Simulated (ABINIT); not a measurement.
Two runs on CaAlSiH (P3m1).

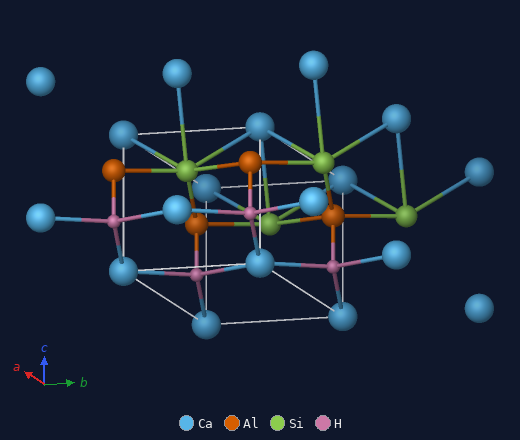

The structure (calcium blue, aluminium orange, silicon green, hydrogen pink). Bonds to atoms that aren't drawn are left out. 2×2×1 cells are drawn. Some periodic images of atoms are drawn too.

```cif
data_structure
_symmetry_space_group_name_H-M 'P 1'
_symmetry_Int_Tables_number 1
_cell_length_a 4.1433
_cell_length_b 4.1433
_cell_length_c 4.6982
_cell_angle_alpha 90.000
_cell_angle_beta 90.000
_cell_angle_gamma 120.000
_cell_volume 69.85
loop_
_atom_site_label
_atom_site_type_symbol
_atom_site_fract_x
_atom_site_fract_y
_atom_site_fract_z
_atom_site_occupancy
Ca1 Ca 0.00000 0.00000 0.99992 1
Al2 Al 0.66667 0.33333 0.45711 1
Si3 Si 0.33333 0.66667 0.56589 1
H4 H 0.66667 0.33333 0.08378 1
```

The cell and positions are those that the Materials Project relaxed with its own functionals (PBE, PBE+U or r2SCAN), kept fixed.

The first (ABINIT, G0W0 on PBEsol, norm-conserving files, 3×3×4 mesh, 55 bands, screening to 106.1 eV, Godby-Needs plasmon pole) moved the gap on the mesh from 0.57 eV to 1.19 eV.

**Question.** What gap does the second give (ABINIT, evGW on PBEsol, norm-conserving files, 3×3×4 mesh, 55 bands, screening to 106.1 eV, Godby-Needs plasmon pole, carried to self-consistency)?

1.37 eV, that is +0.17 eV from the first. Updating W too weakens the screening and widens the gap further.

A denser mesh or path gives a starting gap of 0.29 eV: the GW mesh misses a band edge, so its gaps are not the fundamental one.

The 3×3×4 mesh is coarse for this cell, which bears on the long-range parts of exchange and screening.

Wall times in the study that this comes from, which may hold more runs than are used here (ABINIT, PBEsol, CaAlSiH, 4 atoms, cutoff 32 Ha), all on 4 MPI ranks of Arm Neoverse V2, shared host:

| run | k-mesh | bands | screening cutoff | frequencies | runs | wall time |
| --- | --- | --- | --- | --- | --- | --- |
| SCF | 6×6×4 | – | – | – | 1 | 14 s |
| states at fixed density | 3×3×4 | 59 | – | – | 1 | 18 s |
| screening | 3×3×4 | 55 | 3.9 Ha | plasmon pole | 1 | 9.5 s |
| G0W0 self-energy | 3×3×4 | 55 | 3.9 Ha | plasmon pole | 1 | 6.2 s |
| screening, one cycle | 3×3×4 | 55 | 3.9 Ha | plasmon pole | 4 | 5 to 7.3 s each |
| evGW self-energy, one cycle | 3×3×4 | 55 | 3.9 Ha | plasmon pole | 2 | 46 s each |

Each time is that of one step. Some steps read the files of earlier runs, which need not all be listed here.

[Paths, hosts, dates, memory and timing lines, banners, echoed tables and standing remarks are left out of the program output.]

[Logs are printed without paths, hosts, clocks, repeated set-up lines and the standing remarks that a program may print on its own settings, such as how far it seeks lower states.]

[Runs of the session that timed out or met a known fault of the program may be left out.]

[Hosts, paths, dates, database ids (printed as entryN), source tags and the programs' standing remarks are cut or masked in the printed files.]

[G0W0 gaps are taken among the corrected bands and points alone; a level outside them can change the order at an edge.]

[Where the unnamed code stands beside ABINIT at settings called matched, ABINIT's density can come from a denser mesh and the files from another edition; pairs whose starting gaps differed by over 0.03 eV were left out, so agreement reads better than it is.]
